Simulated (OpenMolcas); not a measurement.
## Multiconfigurational calculation for Ni³⁺

- system: Ni³⁺, among 4 point charges of −2.5 e at 2.03 Å, tetrahedron (Td), whose field is part of the energies.
- method: state-averaged SS-CASPT2, IPEA shift 0.25, imaginary shift 0.1 hartree, closed shells 3s 3p correlated, active space 7 electrons in the shell 3d, basis ANO-RCC-VDZP, DKH2 scalar Hamiltonian, spin-orbit coupling by RASSI with atomic mean-field integrals (OpenMolcas)

**Input file**
```
&GATEWAY
Coord
1

Ni 0.0 0.0 0.0
Basis=ANO-RCC-VDZP
Group=NoSym
NoMove
AngMom=0.0 0.0 0.0
AMFI
XField
4 Angstrom 0
1.172021 1.172021 1.172021 -2.500000
1.172021 -1.172021 -1.172021 -2.500000
-1.172021 1.172021 -1.172021 -2.500000
-1.172021 -1.172021 1.172021 -2.500000
&SEWARD
&RASSCF
FileOrb=start.orb
Symmetry=1
Spin=4
nActEl=7 0 0
Inactive=9
Ras2=5
CIRoot=10 10 1
SDav=10
CIMx=300
Iter=120 100
PrWF=0.3
OrbListing=Nothing
MaxOrb=0
>>> COPY $Project.JobIph JOB001
&RASSCF
FileOrb=start.orb
Symmetry=1
Spin=2
nActEl=7 0 0
Inactive=9
Ras2=5
CIRoot=40 40 1
SDav=40
CIMx=300
Iter=120 100
PrWF=0.3
OrbListing=Nothing
MaxOrb=0
>>> COPY $Project.JobIph JOB002
&RASSI
NrOfJobIphs=2 10 40
1 2 3 4 5 6 7 8 9 10
1 2 3 4 5 6 7 8 9 10 11 12 13 14 15 16 17 18 19 20 21 22 23 24 25 26 27
28 29 30 31 32 33 34 35 36 37 38 39 40
IphNames
JOB001
JOB002
EJob
SpinOrbit
DIPRint=1.0
SOCoupling=1000.0
Subsets=2
Property=9
'ANGMOM' 1 'ANGMOM' 2 'ANGMOM' 3 'MLTPL  1' 1 'MLTPL  1' 2 'MLTPL  1' 3
'AMFI' 1 'AMFI' 2 'AMFI' 3
SOProperty=3
'ANGMOM' 1 'ANGMOM' 2 'ANGMOM' 3
>>> COPY JOB001 $Project.JobIph
&CASPT2
Multistate=10 1 2 3 4 5 6 7 8 9 10
NoMult
Frozen=5
IPEA=0.25
Imaginary=0.1
MaxIter=60
WThr=0.0 0.3 0.05
PrWF=0.5
NoMix
>>> COPY JOB002 $Project.JobIph
&CASPT2
Multistate=40 1 2 3 4 5 6 7 8 9 10 11 12 13 14 15 16 17 18 19 20 21 22
23 24 25 26 27 28 29 30 31 32 33 34 35 36 37 38 39 40
NoMult
Frozen=5
IPEA=0.25
Imaginary=0.1
MaxIter=60
WThr=0.0 0.3 0.05
PrWF=0.5
NoMix
```

The file start.orb holds starting orbitals from an earlier step. A driver script formed the levels outside the program, from RASSI's spin-orbit matrix and the CASPT2 energies (for multi-state variants, the effective Hamiltonian), averaged over the components of each term or state. The log and the time are those of the CASPT2 step.

Launched with:
```bash
OMP_NUM_THREADS=1 MOLCAS_MEM=1689 MOLCAS_PROJECT=a pymolcas a.inp > a.log  # once for each step of the input, in one work folder
```

**The program's output (extracts)**
```
--- CASPT2 ---
Orbital specifications:
      -----------------------

      Symmetry species                           1
                                                 a
      Frozen orbitals                            5
      Inactive orbitals                          4
      Active orbitals                            5
      Secondary orbitals                        20
      Deleted orbitals                           0
      Number of basis functions                 34
Type of calculation                        SS-CASPT2
      Fock operator                              state-specific
      IPEA shift                                 0.25
      Real shift                                 0.00
      Imaginary shift                            0.10
      The input orbitals will be transformed to quasi-canonical
Reference energy:       -1524.7853153407
      E2 (Non-variational):      -0.3678806906
      Shift correction:          -0.0000833496
      E2 (Variational):          -0.3679640402
      Total energy:           -1525.1532793809
      Residual norm:              0.0000009384
      Reference weight:           0.95234
      Contributions to the CASPT2 correlation energy
      Active & Virtual Only:         -0.1466373342
      One Inactive Excited:          -0.1645266066
      Two Inactive Excited:          -0.0567167497
Reference energy:       -1524.7789065669
      E2 (Non-variational):      -0.3699844057
      Shift correction:          -0.0000858480
      E2 (Variational):          -0.3700702537
      Total energy:           -1525.1489768206
      Residual norm:              0.0000008087
      Reference weight:           0.95155
      Contributions to the CASPT2 correlation energy
      Active & Virtual Only:         -0.1479021889
      One Inactive Excited:          -0.1650723811
      Two Inactive Excited:          -0.0570098357
::    CASPT2 Root  1     Total energy:  -1525.15327938
::    CASPT2 Root  2     Total energy:  -1525.14897682
::    CASPT2 Root  3     Total energy:  -1525.14718225
::    CASPT2 Root  4     Total energy:  -1525.14859174
::    CASPT2 Root  5     Total energy:  -1525.14269199
::    CASPT2 Root  6     Total energy:  -1525.14191631
::    CASPT2 Root  7     Total energy:  -1525.14253334
::    CASPT2 Root  8     Total energy:  -1525.06377082
::    CASPT2 Root  9     Total energy:  -1525.06372452
::    CASPT2 Root 10     Total energy:  -1525.06371746
--- CASPT2 ---
Orbital specifications:
      -----------------------

      Symmetry species                           1
                                                 a
      Frozen orbitals                            5
      Inactive orbitals                          4
      Active orbitals                            5
      Secondary orbitals                        20
      Deleted orbitals                           0
      Number of basis functions                 34
Type of calculation                        SS-CASPT2
      Fock operator                              state-specific
      IPEA shift                                 0.25
      Real shift                                 0.00
      Imaginary shift                            0.10
      The input orbitals will be transformed to quasi-canonical
Reference energy:       -1524.6823533097
      E2 (Non-variational):      -0.3784154634
      Shift correction:          -0.0000873585
      E2 (Variational):          -0.3785028219
      Total energy:           -1525.0608561316
      Residual norm:              0.0000003773
      Reference weight:           0.95021
      Contributions to the CASPT2 correlation energy
      Active & Virtual Only:         -0.1507196682
      One Inactive Excited:          -0.1691709096
      Two Inactive Excited:          -0.0585248856
Reference energy:       -1524.6823533097
      E2 (Non-variational):      -0.3781845551
      Shift correction:          -0.0000870854
      E2 (Variational):          -0.3782716404
      Total energy:           -1525.0606249502
      Residual norm:              0.0000003772
      Reference weight:           0.95029
      Contributions to the CASPT2 correlation energy
      Active & Virtual Only:         -0.1506561858
      One Inactive Excited:          -0.1689967007
      Two Inactive Excited:          -0.0585316686
::    CASPT2 Root  1     Total energy:  -1525.06085613
::    CASPT2 Root  2     Total energy:  -1525.06062495
::    CASPT2 Root  3     Total energy:  -1525.06047363
::    CASPT2 Root  4     Total energy:  -1525.06044341
::    CASPT2 Root  5     Total energy:  -1525.06042434
::    CASPT2 Root  6     Total energy:  -1525.06088499
::    CASPT2 Root  7     Total energy:  -1525.05860601
::    CASPT2 Root  8     Total energy:  -1525.05859125
::    CASPT2 Root  9     Total energy:  -1525.05858081
::    CASPT2 Root 10     Total energy:  -1525.03476809
::    CASPT2 Root 11     Total energy:  -1525.03483005
::    CASPT2 Root 12     Total energy:  -1525.03478585
::    CASPT2 Root 13     Total energy:  -1525.02798610
::    CASPT2 Root 14     Total energy:  -1525.02798705
::    CASPT2 Root 15     Total energy:  -1525.02776944
::    CASPT2 Root 16     Total energy:  -1525.02434935
::    CASPT2 Root 17     Total energy:  -1525.02458446
::    CASPT2 Root 18     Total energy:  -1525.03007842
::    CASPT2 Root 19     Total energy:  -1525.02929107
::    CASPT2 Root 20     Total energy:  -1525.02915998
::    CASPT2 Root 21     Total energy:  -1525.02596198
::    CASPT2 Root 22     Total energy:  -1525.02582789
::    CASPT2 Root 23     Total energy:  -1525.02570651
::    CASPT2 Root 24     Total energy:  -1525.02491667
::    CASPT2 Root 25     Total energy:  -1525.02458021
::    CASPT2 Root 26     Total energy:  -1525.02484939
::    CASPT2 Root 27     Total energy:  -1525.02092364
::    CASPT2 Root 28     Total energy:  -1525.02088477
::    CASPT2 Root 29     Total energy:  -1524.94751664
::    CASPT2 Root 30     Total energy:  -1524.94606179
```

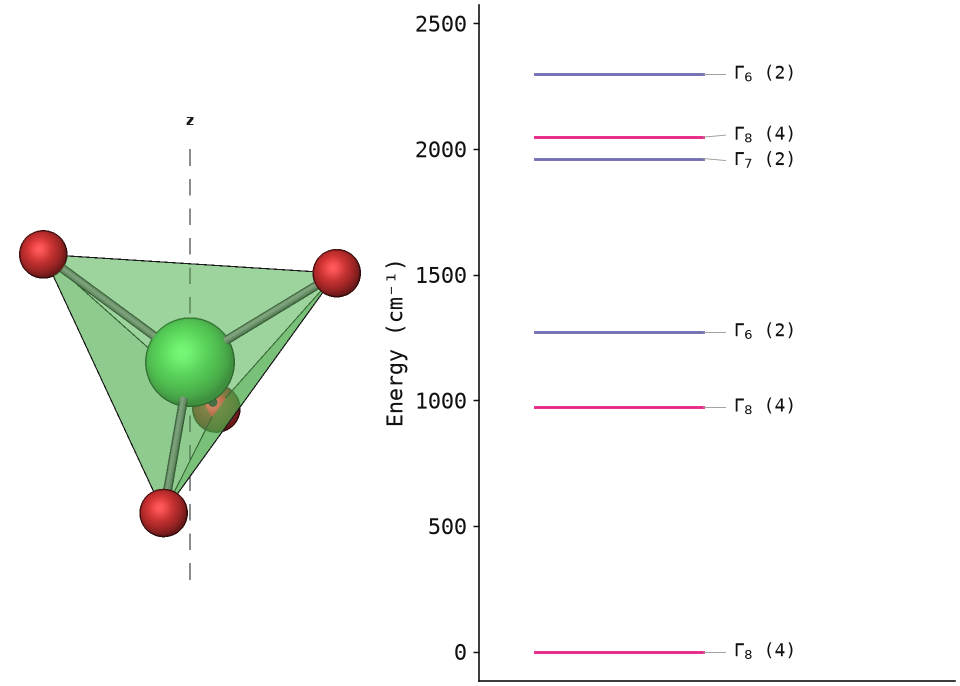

Ni³⁺ (3d⁷) among 4 point charges of −2.5 e at 2.03 Å, arranged as: tetrahedron (Td), with its levels. Labels give the representation in O, Td, D4 or D3 as the site allows (double group for half-integer spin) where it could be assigned and, in brackets, the degeneracy; spin-free states, where drawn, share the zero of the spin-orbit levels. The ground level is Γ₈, 4-fold degenerate, 100 % from states of spin multiplicity 4. The next level lies at 974 cm⁻¹ (Γ₈).

**Results in brief**

- outcome: converged; degenerate states are split by up to 394 cm⁻¹
- energy of the lowest spin-free term: −1525.15328 hartree
- energy of the lowest spin-orbit level: −1525.15635 hartree
- CASPT2 correlation energy: −0.3680 hartree
- largest spread among components of a term: 393.9 cm⁻¹
- lowest reference weight: 0.946
- hardware: 1 thread of Arm Neoverse V2, 24 GiB of memory available, shared host
- wall time: 3.3 s

**Remarks**

The components of ⁴T2, which symmetry makes degenerate, are split by 394 cm⁻¹ in CASPT2, and those of 7 more by over 50 cm⁻¹. This is an artefact; the levels of such states rest on averages and are uncertain by about as much. Limits: point charges lack covalency, field too small at true ligand charges.
